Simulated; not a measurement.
# HfO2 (P2_1/c): the host for defect calculations, part 2 of 2

Before any defect goes in: HfO2 (P2_1/c) at rest, and how it screens a charge.

Plane-wave PAW DFT, r2SCAN; relaxation of the host's cell and atoms; PAW set soft_1 (the session's first sound run).

So far. Step 3 (Dielectric tensors of the host): The principal values of the electronic dielectric tensor are 4.68, 5.06 and 5.09. The principal values of the static dielectric tensor are 15.30, 19.46 and 21.76.

### Step 4. Defect free supercell relaxed in its symmetry

This cell, the one that will hold the defects, is built from the relaxed host. Its coarser k-points can move the atoms a little, so it is relaxed from the symmetric sites, as the reference for the test of stability.

This step: plane-wave PAW DFT, r2SCAN; relaxation of the defect-free supercell in its symmetry; PAW set soft_1.

System of this step: HfO2 (P2_1/c). The cell holds 96 atoms: 32 Hf and 64 O. Its edges and angles: a = 10.229 Å, b = 10.363 Å, c = 10.593 Å, α = 90.0°, β = 99.5°, γ = 90.0°.

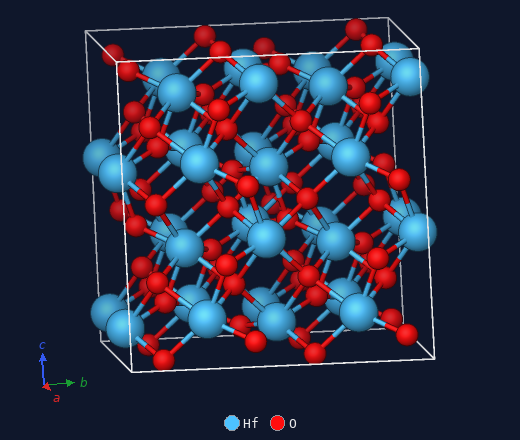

The cell of this step (hafnium blue, oxygen red).

File pristine.symmetric/input.yaml:

```yaml
crystal:
  lattice:
    - [10.2294504898, 0.0, 0.0087819208]
    - [0.0, 10.3626286749, 0.0]
    - [-1.7504376039, 0.0, 10.4476751421]
  atoms:
    - { symbol: Hf, position: [0.1380886692, 0.2290864202, 0.3541307092] }
    - { symbol: Hf, position: [0.3619113308, 0.4790864202, 0.3958692908] }
    - { symbol: Hf, position: [0.3619113308, 0.2709135798, 0.1458692908] }
    - { symbol: Hf, position: [0.1380886692, 0.0209135798, 0.1041307092] }
    - { symbol: O, position: [0.2239984862, 0.3711857871, 0.4892109611] }
    - { symbol: O, position: [0.2760015138, 0.1211857871, 0.2607890389] }
    - { symbol: O, position: [0.2760015138, 0.1288142129, 0.0107890389] }
    - { symbol: O, position: [0.2239984862, 0.3788142129, 0.2392109611] }
    - { symbol: O, position: [0.0349713344, 0.1667376796, 0.1721316082] }
    - { symbol: O, position: [0.4650286656, 0.4167376796, 0.0778683918] }
    - { symbol: O, position: [0.4650286656, 0.3332623204, 0.3278683918] }
    - { symbol: O, position: [0.0349713344, 0.0832623204, 0.4221316082] }
    - { symbol: Hf, position: [0.1380886692, 0.2290864202, 0.8541307092] }
    - { symbol: Hf, position: [0.3619113308, 0.4790864202, 0.8958692908] }
    - { symbol: Hf, position: [0.3619113308, 0.2709135798, 0.6458692908] }
    - { symbol: Hf, position: [0.1380886692, 0.0209135798, 0.6041307092] }
    - { symbol: O, position: [0.2239984862, 0.3711857871, 0.9892109611] }
    - { symbol: O, position: [0.2760015138, 0.1211857871, 0.7607890389] }
    - { symbol: O, position: [0.2760015138, 0.1288142129, 0.5107890389] }
    - { symbol: O, position: [0.2239984862, 0.3788142129, 0.7392109611] }
    - { symbol: O, position: [0.0349713344, 0.1667376796, 0.6721316081] }
    - { symbol: O, position: [0.4650286656, 0.4167376796, 0.5778683919] }
    - { symbol: O, position: [0.4650286656, 0.3332623204, 0.8278683919] }
    - { symbol: O, position: [0.0349713344, 0.0832623204, 0.9221316082] }
    - { symbol: Hf, position: [0.1380886692, 0.7290864202, 0.3541307092] }
    - { symbol: Hf, position: [0.3619113308, 0.9790864202, 0.3958692908] }
    - { symbol: Hf, position: [0.3619113308, 0.7709135798, 0.1458692908] }
    - { symbol: Hf, position: [0.1380886692, 0.5209135798, 0.1041307092] }
    - { symbol: O, position: [0.2239984862, 0.8711857871, 0.4892109611] }
    - { symbol: O, position: [0.2760015138, 0.6211857871, 0.2607890389] }
[... 60 atom lines left out ...]
    - { symbol: O, position: [0.7760015138, 0.6288142129, 0.5107890389] }
    - { symbol: O, position: [0.7239984862, 0.8788142129, 0.7392109611] }
    - { symbol: O, position: [0.5349713344, 0.6667376796, 0.6721316081] }
    - { symbol: O, position: [0.9650286656, 0.9167376796, 0.5778683919] }
    - { symbol: O, position: [0.9650286656, 0.8332623204, 0.8278683919] }
    - { symbol: O, position: [0.5349713344, 0.5832623204, 0.9221316082] }
basis:
  ecutwfc: 500
  xc_grid: 2
hamiltonian:
  xc: r2scan
  pseudopotentials: { kind: paw, paw: { folder: soft_1 } }
kpoints:
  mp_grid: { grid: [1, 1, 1] }
scf:
  occupations: { method: fermi_dirac, width: 0.01 }
  max_iter: 100
  lower_state_search: "off"
output:
  forces: true
relax:
  f_tol: 0.015
  max_steps: 60
  escape_saddle: false
checkpoint:
  write: "../pristine.symmetric.run"
  compress: false
  write_wavefunctions: false
  write_every: 100000
```

The run is started by

```
$ dft run input.yaml --threads 32 --pin off --max-ram 131891MiB --backend cuda --events-out ev --progress --plain --runs-dir out
```

Numbers of over 12 decimals in the logs are rounded to 6 here.

The log of the run:

```text
[...]
device memory: the entry about to start is reckoned to put 5.0 GiB on a device that reports 182.5 GiB free
GPU FFT provider: cuFFT
GPU libraries: cuBLAS 13.8.1, cuFFT 12.4.0, cuSOLVER 12.3.2
GPU matrix products: emulated (plane waves: as basis.precision tells), large ones in fixed point in workspaces of 1.00 GiB
Crystal: 96 atoms, lattice volume = 1107.655 Å³
Basis set: ecut = 500 eV, 28081 PW (Γ), exchange–correlation on 150×160×160 points (8 copies of the dense FFT grid, shifted against one another)
Bands: 730, of which v1, the nominal top of the filled ones, is band 608 counted from 1 (607 counted from 0)
Symmetry: 32 space group operations
[...]
k-points: 1
[...]
GPU buffer pool allocated for 480000 grid points (all kernels)
GPU transforms: local potential: pruned to the plane-wave sphere, on 75×75×80; band sums: pruned to the plane-wave sphere, on 75×80×80
[...]
SCF iter   1: F=-540044.301247 eV  HF=-540078.109117 eV  |Δ(HF+E_count)|=         —  Δρ=8.88e-2  dr2=6.76e1  dr2_τ=5.20e0  Hψ=2195
[...]
SCF iter   3: F=-540065.360828 eV  HF=-540070.040970 eV  |Δ(HF+E_count)|=   4.96e-1  Δρ=2.25e-2  dr2=4.81e0  dr2_τ=5.22e-1  Hψ=1104
automatic band count: iteration 3 solves 705 bands in place of 730: the levels show a gap, and the empty bands left out lie too high to hold charge; the band table lists the bands solved (type scf.n_extra_bands for more)
SCF iter   4: F=-540068.796286 eV  HF=-540068.664134 eV  |Δ(HF+E_count)|=    1.38e0  Δρ=7.31e-3  dr2=4.29e-1  dr2_τ=2.91e-2  Hψ=1238
[...]
SCF iter  10: F=-540068.822313 eV  HF=-540068.822313 eV  |Δ(HF+E_count)|=   4.56e-6  Δρ=1.09e-5  dr2=1.10e-6  dr2_τ=1.75e-7  Hψ=2571
SCF 1 converged in 10 iterations: F = -540068.822313 eV  dr2 = 1.10e-6
[...]
relax step   1: F+E_penalty+E_count = -540068.82231293 eV  Δ(F+E_penalty+E_count) = +0.000e0 eV  max|allowed force component| = 9.155e-3 eV/Å  Δτ_max = 0.0000 Å  (10 SCF iters, dr2 threshold 5.63e-6 eV, accepted)
[...]
SCF iter   4: F=-540068.822313 eV  HF=-540068.822313 eV  |Δ(HF+E_count)|=   3.43e-8  Δρ=8.22e-7  dr2=1.20e-8  dr2_τ=4.45e-10  Hψ=2488
SCF 2 converged in 4 iterations: F = -540068.822313 eV  dr2 = 1.20e-8
relax step   2: F+E_penalty+E_count = -540068.82231305 eV  Δ(F+E_penalty+E_count) = -1.262e-7 eV  max|allowed force component| = 9.189e-3 eV/Å  Δτ_max = 0.0000 Å  (4 SCF iters, accepted)
[...]
SCF iter   2: F=-540068.822313 eV  HF=-540068.822313 eV  |Δ(HF+E_count)|=   1.98e-9  Δρ=7.02e-7  dr2=7.14e-9  dr2_τ=3.03e-10  Hψ=1917
SCF 3 converged in 2 iterations: F = -540068.822313 eV  dr2 = 7.14e-9
SCF converged after 2 iterations
Free energy (F): -540068.822313 eV
[...]
Internal energy: -540068.822313 eV  (E = F + TS)
E sigma→0 (E₀):  -540068.822313 eV
Fermi energy:    14.893559 eV
[...]
--- Forces (eV/Å), atoms counted from 1 ---
  atom   1  Hf    -0.00621753    -0.00919331    -0.00422727
  atom   2  Hf     0.00621753    -0.00919331     0.00422727
  atom   3  Hf     0.00621753     0.00919331     0.00422727
  atom   4  Hf    -0.00621753     0.00919331    -0.00422727
  atom   5  O     -0.00678845    -0.00238227    -0.00369237
  atom   6  O      0.00678845    -0.00238227     0.00369237
  [... 90 more lines of this table ...]
  max |Σ_I F_I| component: 4.68e-17 eV/Å
--- Relaxed structure (2 steps of the walk, 2 accepted, 0 SCFs on fresh bases) ---
  F+E_penalty+E_count = -540068.82231305 eV   max|allowed force component| = 9.189e-3 eV/Å
  atoms:
    - { symbol: Hf, position: [0.138089, 0.229086, 0.354131] }
    - { symbol: Hf, position: [0.3619113308, 0.4790864202, 0.395869] }
    - { symbol: Hf, position: [0.361911, 0.2709135798, 0.145869] }
    - { symbol: Hf, position: [0.138089, 0.0209135798, 0.104131] }
    - { symbol: O, position: [0.223998, 0.3711857871, 0.489211] }
    - { symbol: O, position: [0.276002, 0.1211857871, 0.260789] }
  [... 90 more lines of this table ...]
```

Wall time 2.6 s (1 × NVIDIA GB200 with 32 threads of Arm Neoverse V2, shared host); peak memory 1.4 GiB.

Hardly anything moved in the relaxation; the energy changed by under 0.2 meV an atom.

### Step 5. Defect free supercell relaxed from displaced atoms

This step: plane-wave PAW DFT, r2SCAN; relaxation of the defect-free supercell from random displacements, a test of the host's stability; PAW set soft_1.

pristine.rattled/input.yaml, as its differences from pristine.symmetric/input.yaml of step 4:

```diff
@@ -59,6 +59,6 @@
   f_tol: 0.015
-  max_steps: 60
-  escape_saddle: false
+  max_steps: 120
+  random_displacement: { amplitude: 0.06, seed: 9040 }
 checkpoint:
-  write: "../pristine.symmetric.run"
+  write: "../pristine.rattled.run"
   compress: false
```

The log of the run:

```text
[...]
Crystal: 96 atoms, lattice volume = 1107.655 Å³
Basis set: ecut = 500 eV, 28081 PW (Γ), exchange–correlation on 150×160×160 points (8 copies of the dense FFT grid, shifted against one another)
Bands: 730, of which v1, the nominal top of the filled ones, is band 608 counted from 1 (607 counted from 0)
Symmetry: 1 space group operations
k-points: 1
[...]
SCF iter   1: F=-540040.662742 eV  HF=-540075.693916 eV  |Δ(HF+E_count)|=         —  Δρ=8.93e-2  dr2=6.90e1  dr2_τ=5.32e0  Hψ=2178
[...]
SCF iter   3: F=-540062.298668 eV  HF=-540067.081123 eV  |Δ(HF+E_count)|=   5.96e-1  Δρ=2.27e-2  dr2=4.90e0  dr2_τ=5.33e-1  Hψ=1104
[...]
SCF 1 converged in 11 iterations: F = -540065.839603 eV  dr2 = 8.15e-7
[...]
relax step   1: F+E_penalty+E_count = -540065.83960326 eV  Δ(F+E_penalty+E_count) = +0.000e0 eV  max|allowed force component| = 2.389e0 eV/Å  Δτ_max = 0.0000 Å  (11 SCF iters, dr2 threshold 5.63e-6 eV, accepted)
[...]
relax step   2: F+E_penalty+E_count = -540067.50477536 eV  Δ(F+E_penalty+E_count) = -1.665e0 eV  max|allowed force component| = 1.246e0 eV/Å  Δτ_max = 0.1344 Å  (7 SCF iters, dr2 threshold 1.00e-4 eV, accepted)
relax step   3: F+E_penalty+E_count = -540068.81994339 eV  Δ(F+E_penalty+E_count) = -1.315e0 eV  max|allowed force component| = 3.717e-2 eV/Å  Δτ_max = 0.0956 Å  (7 SCF iters, dr2 threshold 9.70e-5 eV, accepted)
relax step   4: F+E_penalty+E_count = -540068.81994665 eV  Δ(F+E_penalty+E_count) = -3.260e-6 eV  max|allowed force component| = 3.731e-2 eV/Å  Δτ_max = 0.0000 Å  (5 SCF iters, accepted)
[...]
SCF iter   2: F=-540068.816364 eV  HF=-540068.816533 eV  |Δ(HF+E_count)|=   6.20e-3  Δρ=4.13e-4  dr2=9.63e-4  dr2_τ=1.02e-4  Hψ=1397
[...]
SCF iter   8: F=-540068.822646 eV  HF=-540068.822646 eV  |Δ(HF+E_count)|=   2.67e-8  Δρ=1.13e-6  dr2=1.01e-8  dr2_τ=8.11e-10  Hψ=2337
SCF 5 converged in 8 iterations: F = -540068.822646 eV  dr2 = 1.01e-8
[...]
relax step   5: F+E_penalty+E_count = -540068.82264598 eV  Δ(F+E_penalty+E_count) = -2.699e-3 eV  max|allowed force component| = 3.201e-3 eV/Å  Δτ_max = 0.0116 Å  (8 SCF iters, accepted)
[...]
SCF iter   1: F=-540068.822646 eV  HF=-540068.822646 eV  |Δ(HF+E_count)|=         —  Δρ=1.13e-6  dr2=1.01e-8  dr2_τ=8.10e-10  Hψ=3111
[...]
SCF iter   2: F=-540068.822646 eV  HF=-540068.822646 eV  |Δ(HF+E_count)|=   3.96e-9  Δρ=7.04e-7  dr2=4.47e-9  dr2_τ=1.94e-10  Hψ=1462
SCF 6 converged in 2 iterations: F = -540068.822646 eV  dr2 = 4.47e-9
SCF converged after 2 iterations
Free energy (F): -540068.822646 eV
[...]
Internal energy: -540068.822646 eV  (E = F + TS)
E sigma→0 (E₀):  -540068.822646 eV
Fermi energy:    14.891756 eV
[...]
--- Forces (eV/Å), atoms counted from 1 ---
  atom   1  Hf     0.00001907     0.00094928     0.00051505
  atom   2  Hf    -0.00026441    -0.00007739    -0.00070036
  atom   3  Hf     0.00101876    -0.00072142    -0.00036730
  atom   4  Hf    -0.00112142    -0.00100820    -0.00114441
  atom   5  O      0.00055873     0.00136078    -0.00089882
  atom   6  O      0.00076696     0.00167941    -0.00061946
  [... 90 more lines of this table ...]
  max |Σ_I F_I| component: 1.40e-3 eV/Å
--- Relaxed structure (5 steps of the walk, 5 accepted, 0 SCFs on fresh bases) ---
  F+E_penalty+E_count = -540068.82264598 eV   max|allowed force component| = 3.201e-3 eV/Å
  atoms:
    - { symbol: Hf, position: [0.137865, 0.229154, 0.353875] }
    - { symbol: Hf, position: [0.361697, 0.479164, 0.395640] }
    - { symbol: Hf, position: [0.361697, 0.271188, 0.145628] }
    - { symbol: Hf, position: [0.137878, 0.021176, 0.103882] }
    - { symbol: O, position: [0.223704, 0.371323, 0.488912] }
    - { symbol: O, position: [0.275855, 0.121336, 0.260613] }
  [... 90 more lines of this table ...]
```

The job ended after 4.5 s (1 × NVIDIA GB200 with 32 threads; peak memory 1.4 GiB; 16 s of CPU time).

The steps of the relaxation:

```tsv
step	energy less that of the first step (eV)	largest force component (eV/Å)
1	0.0000	2.3885
2	-1.6652	1.2455
3	-2.9803	0.0372
4	-2.9803	0.0373
5	-2.9830	0.0032
```

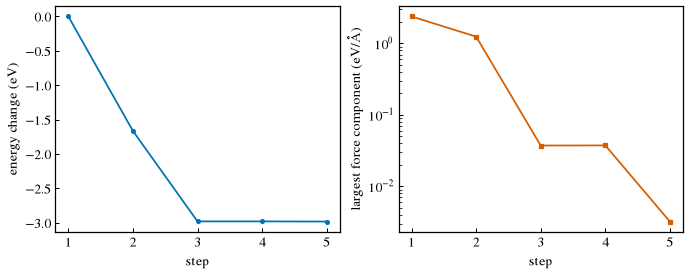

Energy and largest force along the relaxation.

The relaxation ends 31 meV an atom lower than the displaced start, with a largest force component of 0.0032 eV/Å.

### Step 6. Host on a dense mesh

This step: plane-wave PAW DFT, r2SCAN; single point of the defect-free host, a test of the k-point sampling; PAW set soft_1.

System of this step: HfO2 (P2_1/c). The structure is monoclinic, space group P2_1/c (No. 14). The conventional cell has a = 5.115 Å, b = 5.181 Å, c = 5.297 Å, α = 90.00°, β = 99.46°, γ = 90.00°. Nearest to Hf lie 7 O at 2.04 to 2.25 Å. Nearest to O lie 4 Hf at 2.14 to 2.25 Å. Nearest to O lie 3 Hf at 2.04 to 2.14 Å. Farther neighbours and most contacts between anions are not listed.

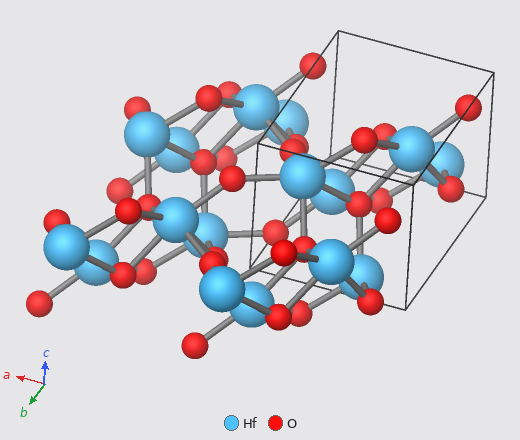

The cell of this step (hafnium blue, oxygen red). 2×2×1 cells are drawn.

File dense/input.yaml:

```yaml
crystal:
  lattice:
    - [5.1147252449, 0.0, 0.0043909604]
    - [0.0, 5.1813143374, 0.0]
    - [-0.8752188019, 0.0, 5.2238375711]
  atoms:
    - { symbol: Hf, position: [0.2761773384, 0.4581728403, 0.7082614185] }
    - { symbol: Hf, position: [0.7238226616, 0.9581728403, 0.7917385815] }
    - { symbol: Hf, position: [0.7238226616, 0.5418271597, 0.2917385815] }
    - { symbol: Hf, position: [0.2761773384, 0.0418271597, 0.2082614185] }
    - { symbol: O, position: [0.4479969725, 0.7423715742, 0.9784219222] }
    - { symbol: O, position: [0.5520030275, 0.2423715742, 0.5215780778] }
    - { symbol: O, position: [0.5520030275, 0.2576284258, 0.0215780778] }
    - { symbol: O, position: [0.4479969725, 0.7576284258, 0.4784219222] }
    - { symbol: O, position: [0.0699426689, 0.3334753591, 0.3442632163] }
    - { symbol: O, position: [0.9300573311, 0.8334753591, 0.1557367837] }
    - { symbol: O, position: [0.9300573311, 0.6665246409, 0.6557367837] }
    - { symbol: O, position: [0.0699426689, 0.1665246409, 0.8442632163] }
basis:
  ecutwfc: 500
  xc_grid: 2
hamiltonian:
  xc: r2scan
  pseudopotentials: { kind: paw, paw: { folder: soft_1 } }
kpoints:
  mp_grid: { grid: [6, 6, 6] }
scf:
  occupations: { method: fermi_dirac, width: 0.01 }
  max_iter: 100
  lower_state_search: "off"
checkpoint:
  write: "../dense.run"
  compress: false
  write_wavefunctions: false
  write_every: 100000
```

The log of the run:

```text
[...]
GPU FFT provider: cuFFT
GPU libraries: cuBLAS 13.8.1, cuFFT 12.4.0, cuSOLVER 12.3.2
[...]
Crystal: 12 atoms, lattice volume = 138.457 Å³
Basis set: ecut = 500 eV, 3535 PW (Γ), exchange–correlation on 80×80×80 points (8 copies of the dense FFT grid, shifted against one another)
Bands: 88, of which v1, the nominal top of the filled ones, is band 76 counted from 1 (75 counted from 0)
Symmetry: 4 space group operations
[...]
k-points: 80 of 216
[...]
GPU buffer pool allocated for 64000 grid points (all kernels)
GPU transforms: local potential and band sums: pruned to the plane-wave sphere, on 40×40×40
[...]
SCF iter   1: F=-67505.564801 eV  HF=-67509.801358 eV  |Δ(HF+E_count)|=         —  Δρ=8.88e-2  dr2=8.44e0  dr2_τ=6.45e-1  Hψ=22226
[...]
SCF iter  11: F=-67508.634752 eV  HF=-67508.634752 eV  |Δ(HF+E_count)|=   7.72e-8  Δρ=2.43e-6  dr2=7.70e-9  dr2_τ=2.64e-10  Hψ=14583
SCF 1 converged in 11 iterations: F = -67508.634752 eV  dr2 = 7.70e-9
[...]
SCF converged after 11 iterations
Free energy (F): -67508.634752 eV
[...]
Internal energy: -67508.634752 eV  (E = F + TS)
E sigma→0 (E₀):  -67508.634752 eV
Fermi energy:    14.892710 eV
[...]
```

Run time: 2.1 s. Hardware: 1 × NVIDIA GB200 with 32 threads; peak memory 1.2 GiB; 5.4 s of CPU time.

### Step 7. Defect free supercell at the zone centre

The supercell is run at the zone centre, to see how far that sampling misses the dense mesh.

System of this step: HfO2 (P2_1/c). The cell holds 96 atoms: 32 Hf and 64 O. Cell: a = 10.229 Å, b = 10.363 Å, c = 10.593 Å, α = 90.0°, β = 99.5°, γ = 90.0°.

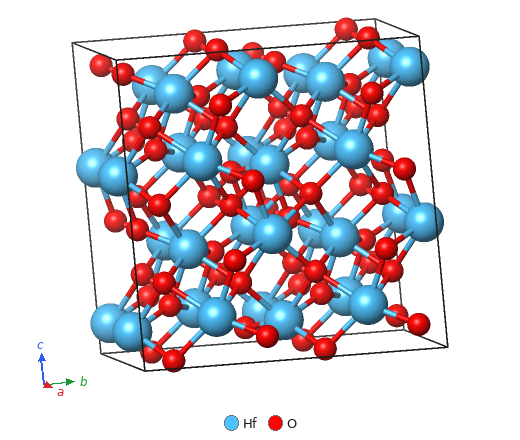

The cell of this step (hafnium blue, oxygen red).

pristine.sampling_gamma/input.yaml, as its differences from pristine.rattled/input.yaml of step 5:

```diff
@@ -55,10 +55,4 @@
   lower_state_search: "off"
-output:
-  forces: true
-relax:
-  f_tol: 0.015
-  max_steps: 120
-  random_displacement: { amplitude: 0.06, seed: 9040 }
 checkpoint:
-  write: "../pristine.rattled.run"
+  write: "../pristine.sampling_gamma.run"
   compress: false
```

The log of the run:

```text
[...]
GPU FFT provider: cuFFT
GPU libraries: cuBLAS 13.8.1, cuFFT 12.4.0, cuSOLVER 12.3.2
[...]
Crystal: 96 atoms, lattice volume = 1107.655 Å³
Basis set: ecut = 500 eV, 28081 PW (Γ), exchange–correlation on 150×160×160 points (8 copies of the dense FFT grid, shifted against one another)
Bands: 704, of which v1, the nominal top of the filled ones, is band 608 counted from 1 (607 counted from 0)
Symmetry: 32 space group operations
[...]
k-points: 1
[...]
GPU buffer pool allocated for 480000 grid points (all kernels)
[...]
SCF iter   1: F=-540044.265292 eV  HF=-540078.108269 eV  |Δ(HF+E_count)|=         —  Δρ=8.88e-2  dr2=6.77e1  dr2_τ=5.19e0  Hψ=2149
[...]
SCF iter  11: F=-540068.822313 eV  HF=-540068.822313 eV  |Δ(HF+E_count)|=   4.76e-7  Δρ=3.24e-6  dr2=8.57e-8  dr2_τ=1.23e-8  Hψ=1801
SCF 1 converged in 11 iterations: F = -540068.822313 eV  dr2 = 8.57e-8
[...]
SCF converged after 11 iterations
Free energy (F): -540068.822313 eV
[...]
Internal energy: -540068.822313 eV  (E = F + TS)
E sigma→0 (E₀):  -540068.822313 eV
Fermi energy:    14.893552 eV
[...]
```

Wall time 1.9 s (1 × NVIDIA GB200 with 32 threads); peak memory 1.4 GiB; 4.2 s of CPU time.

### Step 8. Outcome

```yaml
primitive_cell_vectors_lengths: 5.115, 5.181, 5.297 Å
electronic_dielectric_constant: principal values (4.68, 5.06, 5.09)
static_dielectric_constant: principal values (15.30, 19.46, 21.76)
gap_on_the_k_mesh_of_the_response_run_pbesol: 4.04 eV
supercell_relaxed_in_its_symmetry_less_the_displaced_and_relaxed_one: 0.000 eV
energy_an_atom_at_the_zone_centre_alone_less_that_on_the_dense_mesh: 0.003 eV
```

**Reading.** Step 5: The energy fell by 2.983 eV from the randomly displaced start; the atoms end within 0.005 Å of the sites as typed, once the mean shift is taken out. The displaced cell ends within 0.01 eV of the symmetric one relaxed in its symmetry, so no lower structure shows in this supercell. The k-mesh can miss the band edges, so this gap is an upper bound at this level. All at zero temperature.

[Logs are printed without paths, hosts, clocks, repeated set-up lines and the standing remarks that a program may print on its own settings, such as how far it seeks lower states.]

[Hosts, paths, dates, database ids (printed as entryN), source tags and the programs' standing remarks are cut or masked in the printed files.]

[Runs of the host that timed out are not shown.]

[For some hosts the program warned that the k-mesh of the response run may be too coarse for force constants and the static dielectric constant; such warnings are not always shown.]
